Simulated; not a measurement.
Pt16NO2: geometry relaxation (part 1 of 4)

System: Pt16NO2 (slab, 19 atoms in the cell).
Method: DFT PBE+D3(BJ), scalar-relativistic, plane waves, PAW, no spin polarisation.

The structure derives from an entry of the Crystallography Open Database. The input holds or restrains some coordinates. Forces given for the steps count only the free coordinates.

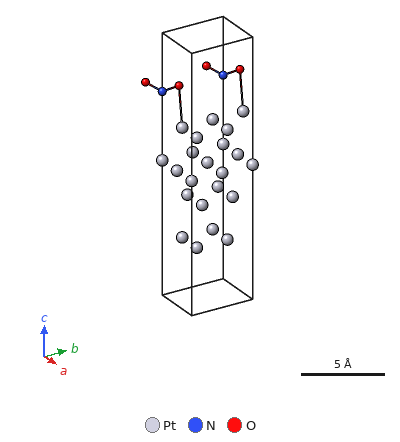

The structure as given in the input (ball-and-stick view of the cell of the calculation, with the vacuum cut short, seen slightly off an axis). An atom can appear more than once, as a periodic image.

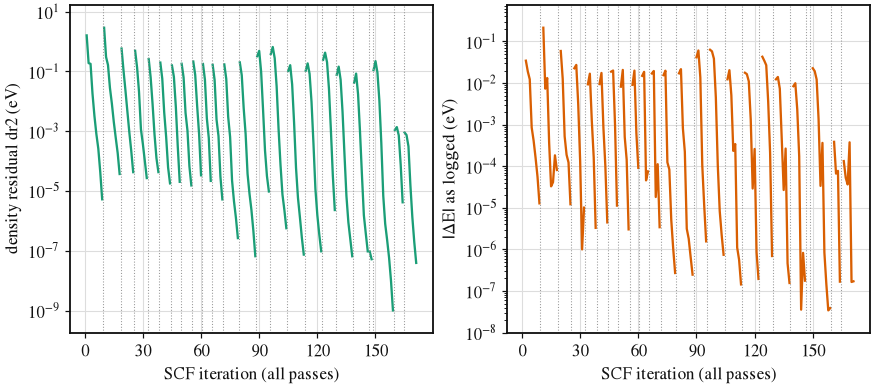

Convergence of the self-consistent field: density residual dr2 and size of the energy change against the SCF iteration. The dotted lines part the SCF passes of the relaxation: geometry steps, rejected trials and re-solves on a re-selected basis. The 24 passes take 2 to 11 iterations each, 171 in all.

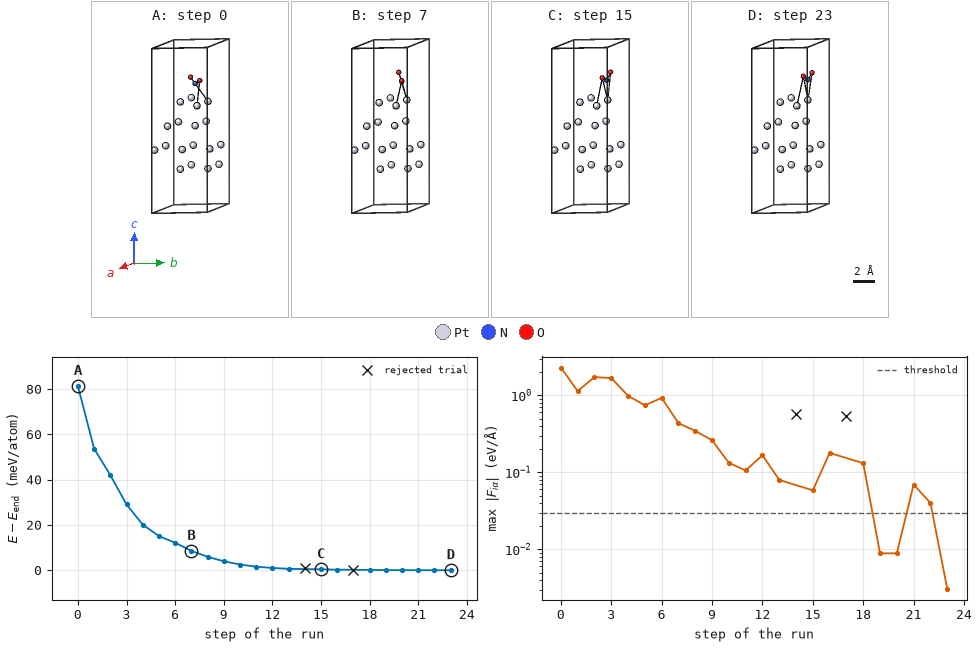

Frames of the restrained relaxation (ball-and-stick view of the cell of the calculation, with the vacuum cut short (origin shifted), seen slightly off an axis) above the curves, on which the letters mark them (the first geometry is step 0 here and step 1 in the log).

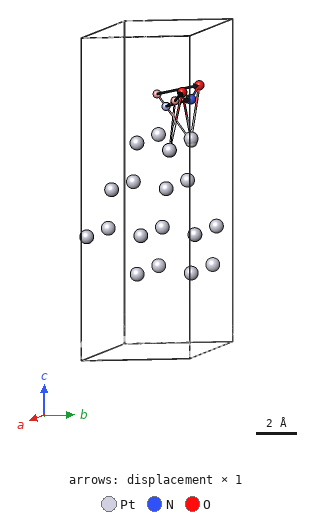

Start (faint) and end (solid) with the displacements as black arrows, at true length (ball-and-stick view of the cell of the calculation, with the vacuum cut short (origin shifted), seen slightly off an axis). Over 23 geometry steps the energy falls by 81.4 meV per atom. The largest force component goes from 2.3 to 0.0031 eV/Å. The line search rejected the trial steps at points 14, 17 (counted from 0) and went back. The atom that moves furthest is O19 (2.37 Å). By element the largest moves are O 2.37 Å, N 1.60 Å, Pt 0.14 Å. The lattice vectors keep their values. Distances before and after: Pt14–O18 2.535 → 3.207 Å, Pt16–O18 3.243 → 2.808 Å, Pt16–O19 3.008 → 2.809 Å, N17–O18 1.196 → 1.221 Å. Among the angles that change: Pt14–O18–N17 77.0° → 95.3°, Pt16–O19–N17 56.4° → 40.7°, O18–N17–O19 133.7° → 127.1°. (Atoms are counted from 1 in the order of the input.)

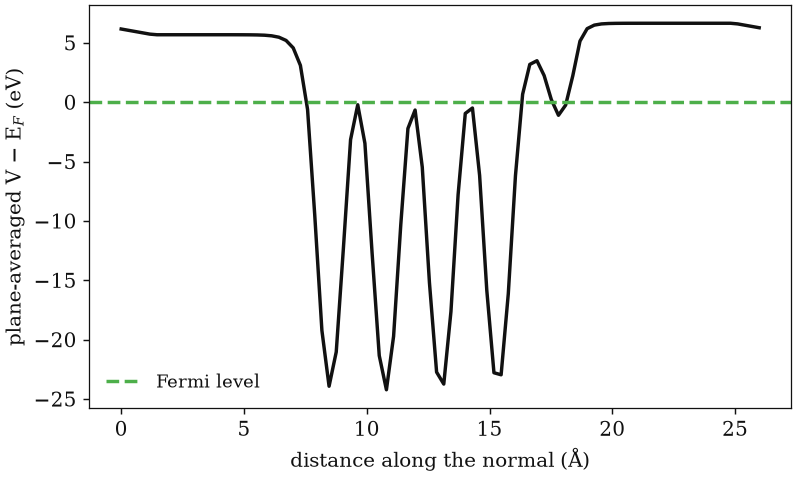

Plane average of the electrostatic potential energy of an electron across the cell, from the Fermi level. The vacuum level lies 6.65 eV above the Fermi level on the upper side and 5.69 eV on the lower.

The input that produced these results follows, with the program's output.

Input:
```yaml
crystal:
  lattice:
    - [5.5558884585, 0.0, 0.0]
    - [-2.7779442292, 4.8115405456, 0.0]
    - [0.0, 0.0, 26.2745458955]
  atoms:
    - { symbol: Pt, position: [0.3333333333, 0.1666666667, 0.3235070184] }
    - { symbol: Pt, position: [0.3333333333, 0.6666666667, 0.3235070184] }
    - { symbol: Pt, position: [0.8333333333, 0.1666666667, 0.3235070184] }
    - { symbol: Pt, position: [0.8333333333, 0.6666666667, 0.3235070184] }
    - { symbol: Pt, position: [0.6666666667, 0.3333333333, 0.4098332283] }
    - { symbol: Pt, position: [0.6666666667, 0.8333333333, 0.4098332283] }
    - { symbol: Pt, position: [0.1666666667, 0.3333333333, 0.4098332283] }
    - { symbol: Pt, position: [0.1666666667, 0.8333333333, 0.4098332283] }
    - { symbol: Pt, position: [0.0, 0.5, 0.4955765409] }
    - { symbol: Pt, position: [0.0, 0.0, 0.4955765409] }
    - { symbol: Pt, position: [0.5, 0.5, 0.4955765409] }
    - { symbol: Pt, position: [0.5, 0.0, 0.4955765409] }
    - { symbol: Pt, position: [0.3333333333, 0.6666666667, 0.5828870138] }
    - { symbol: Pt, position: [0.3333333333, 0.1666666667, 0.5828870138] }
    - { symbol: Pt, position: [0.8333333333, 0.6666666667, 0.5828870138] }
    - { symbol: Pt, position: [0.8333333333, 0.1666666667, 0.5828870138] }
    - { symbol: "N", position: [0.0, 0.0, 0.6582451192] }
    - { symbol: O, position: [0.2174615038, 0.1698222636, 0.6761331543] }
    - { symbol: O, position: [-0.2174615038, -0.1698222636, 0.6761331543] }
basis:
  ecutwfc: 420
kpoints:
  mp_grid: { grid: [6, 6, 1] }
hamiltonian:
  xc: pbe
  dispersion: d3bj
scf:
  occupations: { method: gaussian, width: 0.1 }
output:
  forces: true
  eigenvalues: true
relax:
  adjacent_minimum: "off"
  f_tol: 0.03
  max_steps: 70
  constraints: [{ sites: [0, 1, 2, 3, 4, 5, 6, 7] }]
efield:
  axis: 3
  dipole_correction: true
```

Launch command:
```bash
dft run input.yaml --threads 8 --pin off --max-ram 22528MiB --backend cpu --events-out ev --progress --plain --runs-dir out
```

What the program printed:
```
Engine: dft, aarch64-unknown-linux-gnu
Pseudopotentials: kind: paw
Pseudopotential: Pt, paw, valence charge 18, recommended cutoff 420 eV (normal), Pt.paw
Pseudopotential: N, paw, valence charge 5, recommended cutoff 420 eV (normal), N.paw
Pseudopotential: O, paw, valence charge 6, recommended cutoff 420 eV (normal), O.paw
Functional definition: PBE
  parameter kappa = 0.804
  parameter beta = 0.06672455060314922
  exchange = pbe_x(kappa = kappa, mu = beta*pi^2/3)
  correlation = pbe_c(beta = beta)
Crystal: 19 atoms, lattice volume = 702.381 Å³
Basis set: ecut = 420 eV, 13803 PW (Γ), exchange–correlation on 80×80×360 points (8 copies of the dense FFT grid, shifted against one another)
Bands: 183, of which v1, the nominal top of the filled ones, is band 153 counted from 1 (152 counted from 0)
Symmetry: 1 space group operations
Space group: P1 (ITA 1), of the structure as read, at distance tolerance 8.9e-5 Å
k-points: 20 of 36 (time reversal used)
Non-local potential: Pt, projectors of the file, l = 0: 3, l = 1: 2, l = 2: 2, l = 3: 1
Non-local potential: N, projectors of the file, l = 0: 2, l = 1: 2, l = 2: 1
Non-local potential: O, projectors of the file, l = 0: 2, l = 1: 2, l = 2: 1
PAW form: soft (Blöchl's): semilocal exchange-correlation on the pseudo side does not see the compensation charge
PAW one-centre angular grid: Pt, 590 points (default); XC on 64 Gauss nodes
PAW one-centre angular grid: N, 110 points (default); XC on 64 Gauss nodes
PAW one-centre angular grid: O, 110 points (default); XC on 64 Gauss nodes
Initial density: superposition of atomic densities (neutral atoms: chi_scale 0, normalization atom), corrected by the library's trained network
Initial wavefunctions: pseudopotential atomic-orbital guess
Functional: x = pbe(κ = 0.804, μ = 0.2195149727645171), c = pbe(β = 0.06672455060314922)
SCF iter   1: F=—  HF=-201886.871434 eV  |F-HF|=—  |Δ(HF+E_count)|=         —  Δρ=7.22e-3  dr2=1.60e0  ethr=1.77e-3  p=-0.029 e·Å  D=-7.58e-3 V/Å  ΔV_dip=0.20 eV  dr2_dipole=1.41e-2  V_vac-E_F(+/−)=5.42/5.22 eV  ⟨swp⟩=7.0  Hψ=15462  notcnv=0  defer=183
efield: sawtooth ramp at fractional position 0.9498 (placed from the atoms, in the widest stretch of the axis that holds none; the zero of the levels goes with the place), width 0.1000; the density the first Hamiltonian is built on has a dipole p = -0.029 e·Å; the dipole correction subtracts the counter field D = -7.58e-3 V/Å, which shifts the + side's vacuum level by +0.20 eV against the − side's; the planar-averaged density in the ramp window peaks in size at 1.1e-5 e/Å³
preconditioner: auto → LDOS  [metal: Δε(μ)=0.002 eV  Ē_g=7.983 eV  σ=0.100 eV  W_gap=0.01  n_scr=162 (ndim 8)  ℏωp=18.6 eV  f_vac=0.572  D(μ)=26.79/eV (n_scr^D=218)  β→1.0]
SCF iter   2: F=—  HF=-201886.836968 eV  |F-HF|=—  |Δ(HF+E_count)|=   3.45e-2  Δρ=4.57e-3  dr2=1.89e-1  ethr=5.24e-4  p=-0.001 e·Å  D=-2.47e-4 V/Å  ΔV_dip=0.01 eV  dr2_dipole=5.68e-3  V_vac-E_F(+/−)=5.73/5.72 eV  ⟨swp⟩=2.0  Hψ=6125  notcnv=0  defer=351
SCF iter   3: F=—  HF=-201886.818063 eV  |F-HF|=—  |Δ(HF+E_count)|=   1.89e-2  Δρ=2.04e-3  dr2=1.79e-1  ethr=6.21e-5  p=-0.010 e·Å  D=-2.70e-3 V/Å  ΔV_dip=0.07 eV  dr2_dipole=2.19e-3  V_vac-E_F(+/−)=5.69/5.62 eV  ⟨swp⟩=2.0  Hψ=5340  notcnv=0  defer=351
SCF iter   4: F=—  HF=-201886.805756 eV  |F-HF|=—  |Δ(HF+E_count)|=   1.23e-2  Δρ=1.15e-3  dr2=1.82e-2  ethr=5.86e-5  p=-0.006 e·Å  D=-1.42e-3 V/Å  ΔV_dip=0.04 eV  dr2_dipole=9.43e-4  V_vac-E_F(+/−)=5.75/5.72 eV  ⟨swp⟩=2.0  Hψ=4979  notcnv=0  defer=351
SCF iter   5: F=—  HF=-201886.804905 eV  |F-HF|=—  |Δ(HF+E_count)|=   8.51e-4  Δρ=6.65e-4  dr2=3.25e-3  ethr=5.95e-6  p=-0.006 e·Å  D=-1.67e-3 V/Å  ΔV_dip=0.04 eV  dr2_dipole=2.28e-4  V_vac-E_F(+/−)=5.76/5.72 eV  ⟨swp⟩=3.0  Hψ=6212  notcnv=0  defer=322
SCF iter   6: F=—  HF=-201886.805314 eV  |F-HF|=—  |Δ(HF+E_count)|=   4.10e-4  Δρ=3.20e-4  dr2=8.02e-4  ethr=1.07e-6  p=-0.008 e·Å  D=-2.13e-3 V/Å  ΔV_dip=0.06 eV  dr2_dipole=3.58e-5  V_vac-E_F(+/−)=5.76/5.70 eV  ⟨swp⟩=2.0  Hψ=4910  notcnv=0  defer=318
SCF iter   7: F=—  HF=-201886.805474 eV  |F-HF|=—  |Δ(HF+E_count)|=   1.60e-4  Δρ=1.60e-4  dr2=2.60e-4  ethr=2.63e-7  p=-0.009 e·Å  D=-2.37e-3 V/Å  ΔV_dip=0.06 eV  dr2_dipole=2.53e-8  V_vac-E_F(+/−)=5.76/5.70 eV  ⟨swp⟩=2.0  Hψ=5080  notcnv=0  defer=313
SCF iter   8: F=—  HF=-201886.805530 eV  |F-HF|=—  |Δ(HF+E_count)|=   5.61e-5  Δρ=6.76e-5  dr2=4.36e-5  ethr=8.52e-8  p=-0.010 e·Å  D=-2.52e-3 V/Å  ΔV_dip=0.07 eV  dr2_dipole=1.52e-7  V_vac-E_F(+/−)=5.76/5.69 eV  ⟨swp⟩=2.1  Hψ=4319  notcnv=0  defer=304
SCF iter   9: F=-201886.805553 eV  HF=-201886.805543 eV  |F-HF|=9.98e-6  |Δ(HF+E_count)|=   1.28e-5  Δρ=2.68e-5  dr2=5.25e-6  ethr=7.38e-9  p=-0.010 e·Å  D=-2.58e-3 V/Å  ΔV_dip=0.07 eV  dr2_dipole=1.21e-7  V_vac-E_F(+/−)=5.76/5.69 eV  ⟨swp⟩=16.2  Hψ=17406  notcnv=0
SCF 1 converged in 9 iterations: F = -201886.805553 eV  dr2 = 5.25e-6
  greatest PAW one-centre occupation: 1.000 electrons in one spin orbital (limit 2), on the Pt atom at site 4 (counted from 0), in its partial waves of l = 0
relax step   1: F+E_penalty+E_count = -201886.80555298 eV  Δ(F+E_penalty+E_count) = +0.000e0 eV  max|allowed force component| = 2.293e0 eV/Å  Δτ_max = 0.0000 Å  (9 SCF iters, dr2 threshold 2.25e-5 eV, accepted)
Initial density: handed on by an earlier stage of this run
Initial wavefunctions: those handed on with the density
iter 1 solved again at ethr=9.45e-4 eV; its pass at ethr=3.10e-3 eV (dr2=2.88e0 eV) is discarded
SCF iter   1: F=—  HF=-201887.565229 eV  |F-HF|=—  |Δ(HF+E_count)|=         —  Δρ=1.69e-2  dr2=2.89e0  ethr=9.45e-4  p=-0.010 e·Å  D=-2.58e-3 V/Å  ΔV_dip=0.07 eV  dr2_dipole=8.16e-1  V_vac-E_F(+/−)=5.77/5.70 eV  ⟨swp⟩=1.0  Hψ=13544  notcnv=0  defer=364
efield: sawtooth ramp at fractional position 0.9498 (handed on by an earlier solve), width 0.1000; the density the first Hamiltonian is built on has a dipole p = -0.010 e·Å; the dipole correction subtracts the counter field D = -2.58e-3 V/Å, which shifts the + side's vacuum level by +0.07 eV against the − side's; the planar-averaged density in the ramp window peaks in size at 1.6e-6 e/Å³
preconditioner: auto → LDOS  [metal: Δε(μ)=0.004 eV  Ē_g=7.993 eV  σ=0.100 eV  W_gap=0.02  n_scr=162 (ndim 8)  ℏωp=18.6 eV  f_vac=0.571  D(μ)=28.81/eV (n_scr^D=256)  β→1.0]
SCF iter   2: F=—  HF=-201887.351634 eV  |F-HF|=—  |Δ(HF+E_count)|=   2.14e-1  Δρ=6.45e-3  dr2=3.04e-1  ethr=9.45e-4  p=-0.101 e·Å  D=-2.61e-2 V/Å  ΔV_dip=0.69 eV  dr2_dipole=2.43e-4  V_vac-E_F(+/−)=6.39/5.70 eV  ⟨swp⟩=2.0  Hψ=5310  notcnv=0  defer=364
SCF iter   3: F=—  HF=-201887.344303 eV  |F-HF|=—  |Δ(HF+E_count)|=   7.33e-3  Δρ=3.78e-3  dr2=1.63e-1  ethr=9.98e-5  p=-0.095 e·Å  D=-2.45e-2 V/Å  ΔV_dip=0.64 eV  dr2_dipole=7.43e-3  V_vac-E_F(+/−)=6.33/5.69 eV  ⟨swp⟩=3.0  Hψ=5909  notcnv=0  defer=366
SCF iter   4: F=—  HF=-201887.331148 eV  |F-HF|=—  |Δ(HF+E_count)|=   1.32e-2  Δρ=1.72e-3  dr2=2.82e-2  ethr=5.36e-5  p=-0.107 e·Å  D=-2.74e-2 V/Å  ΔV_dip=0.72 eV  dr2_dipole=9.74e-4  V_vac-E_F(+/−)=6.42/5.70 eV  ⟨swp⟩=2.2  Hψ=5553  notcnv=0  defer=367
SCF iter   5: F=—  HF=-201887.330781 eV  |F-HF|=—  |Δ(HF+E_count)|=   3.67e-4  Δρ=9.43e-4  dr2=8.36e-3  ethr=9.26e-6  p=-0.106 e·Å  D=-2.73e-2 V/Å  ΔV_dip=0.72 eV  dr2_dipole=3.22e-4  V_vac-E_F(+/−)=6.41/5.70 eV  ⟨swp⟩=2.2  Hψ=5099  notcnv=0  defer=367
SCF iter   6: F=—  HF=-201887.330814 eV  |F-HF|=—  |Δ(HF+E_count)|=   3.28e-5  Δρ=5.28e-4  dr2=2.01e-3  ethr=2.74e-6  p=-0.105 e·Å  D=-2.71e-2 V/Å  ΔV_dip=0.71 eV  dr2_dipole=8.90e-6  V_vac-E_F(+/−)=6.41/5.70 eV  ⟨swp⟩=2.0  Hψ=5099  notcnv=0  defer=367
SCF iter   7: F=—  HF=-201887.330773 eV  |F-HF|=—  |Δ(HF+E_count)|=   4.13e-5  Δρ=2.84e-4  dr2=5.98e-4  ethr=6.58e-7  p=-0.104 e·Å  D=-2.68e-2 V/Å  ΔV_dip=0.70 eV  dr2_dipole=9.57e-6  V_vac-E_F(+/−)=6.40/5.70 eV  ⟨swp⟩=2.0  Hψ=5150  notcnv=0  defer=367
SCF iter   8: F=—  HF=-201887.330956 eV  |F-HF|=—  |Δ(HF+E_count)|=   1.83e-4  Δρ=1.32e-4  dr2=1.85e-4  ethr=1.96e-7  p=-0.103 e·Å  D=-2.66e-2 V/Å  ΔV_dip=0.70 eV  dr2_dipole=5.89e-6  V_vac-E_F(+/−)=6.39/5.70 eV  ⟨swp⟩=2.0  Hψ=5111  notcnv=0  defer=367
SCF iter   9: F=-201887.331022 eV  HF=-201887.331038 eV  |F-HF|=1.53e-5  |Δ(HF+E_count)|=   8.12e-5  Δρ=4.77e-5  dr2=3.69e-5  ethr=3.28e-8  p=-0.103 e·Å  D=-2.65e-2 V/Å  ΔV_dip=0.70 eV  dr2_dipole=1.73e-6  V_vac-E_F(+/−)=6.39/5.70 eV  ⟨swp⟩=14.9  Hψ=19397  notcnv=0
SCF 2 converged in 9 iterations: F = -201887.331022 eV  dr2 = 3.69e-5
  greatest PAW one-centre occupation: 1.000 electrons in one spin orbital (limit 2), on the Pt atom at site 11 (counted from 0), in its partial waves of l = 0
relax step   2: F+E_penalty+E_count = -201887.33102238 eV  Δ(F+E_penalty+E_count) = -5.255e-1 eV  max|allowed force component| = 1.135e0 eV/Å  Δτ_max = 0.1945 Å  (9 SCF iters, dr2 threshold 1.00e-4 eV, accepted)
[... from here on the SCF iterations and repeated set-up lines of each step are left out, up to the last step ...]
SCF 3 converged in 7 iterations: F = -201887.553019 eV  dr2 = 4.25e-5
relax step   3: F+E_penalty+E_count = -201887.55301948 eV  Δ(F+E_penalty+E_count) = -2.220e-1 eV  max|allowed force component| = 1.724e0 eV/Å  Δτ_max = 0.1952 Å  (7 SCF iters, dr2 threshold 8.05e-5 eV, accepted)
SCF 4 converged in 7 iterations: F = -201887.799435 eV  dr2 = 2.70e-5
relax step   4: F+E_penalty+E_count = -201887.79943453 eV  Δ(F+E_penalty+E_count) = -2.464e-1 eV  max|allowed force component| = 1.675e0 eV/Å  Δτ_max = 0.1992 Å  (7 SCF iters, dr2 threshold 1.00e-4 eV, accepted)
SCF 5 converged in 6 iterations: F = -201887.968343 eV  dr2 = 4.27e-5
relax step   5: F+E_penalty+E_count = -201887.96834338 eV  Δ(F+E_penalty+E_count) = -1.689e-1 eV  max|allowed force component| = 9.875e-1 eV/Å  Δτ_max = 0.1965 Å  (6 SCF iters, dr2 threshold 1.00e-4 eV, accepted)
SCF 6 converged in 6 iterations: F = -201888.065136 eV  dr2 = 1.79e-5
relax step   6: F+E_penalty+E_count = -201888.06513649 eV  Δ(F+E_penalty+E_count) = -9.679e-2 eV  max|allowed force component| = 7.403e-1 eV/Å  Δτ_max = 0.2000 Å  (6 SCF iters, dr2 threshold 1.00e-4 eV, accepted)
SCF 7 converged in 5 iterations: F = -201888.120491 eV  dr2 = 2.02e-5
relax step   7: F+E_penalty+E_count = -201888.12049069 eV  Δ(F+E_penalty+E_count) = -5.535e-2 eV  max|allowed force component| = 9.279e-1 eV/Å  Δτ_max = 0.1949 Å  (5 SCF iters, dr2 threshold 1.00e-4 eV, accepted)
SCF 8 converged in 6 iterations: F = -201888.188889 eV  dr2 = 1.53e-5
relax step   8: F+E_penalty+E_count = -201888.18888898 eV  Δ(F+E_penalty+E_count) = -6.840e-2 eV  max|allowed force component| = 4.340e-1 eV/Å  Δτ_max = 0.2000 Å  (6 SCF iters, dr2 threshold 1.00e-4 eV, accepted)
SCF 9 converged in 5 iterations: F = -201888.238387 eV  dr2 = 3.34e-5
relax step   9: F+E_penalty+E_count = -201888.23838715 eV  Δ(F+E_penalty+E_count) = -4.950e-2 eV  max|allowed force component| = 3.454e-1 eV/Å  Δτ_max = 0.2000 Å  (5 SCF iters, dr2 threshold 4.12e-5 eV, accepted)
SCF 10 converged in 5 iterations: F = -201888.275988 eV  dr2 = 2.17e-5
relax step  10: F+E_penalty+E_count = -201888.27598845 eV  Δ(F+E_penalty+E_count) = -3.760e-2 eV  max|allowed force component| = 2.608e-1 eV/Å  Δτ_max = 0.2000 Å  (5 SCF iters, dr2 threshold 2.61e-5 eV, accepted)
SCF 11 converged in 6 iterations: F = -201888.303616 eV  dr2 = 5.21e-6
relax step  11: F+E_penalty+E_count = -201888.30361627 eV  Δ(F+E_penalty+E_count) = -2.763e-2 eV  max|allowed force component| = 1.329e-1 eV/Å  Δτ_max = 0.2000 Å  (6 SCF iters, dr2 threshold 3.88e-5 eV, accepted)
SCF 12 converged in 8 iterations: F = -201888.321865 eV  dr2 = 2.65e-7
```

Time and hardware: a run of the PBE+D3(BJ) relaxation behind this (19 atoms in its input) took 20 min on 8 threads of Arm Neoverse V1, with a peak memory of 5.7 GiB. The host was shared, so the time is rough. The program was a development build.
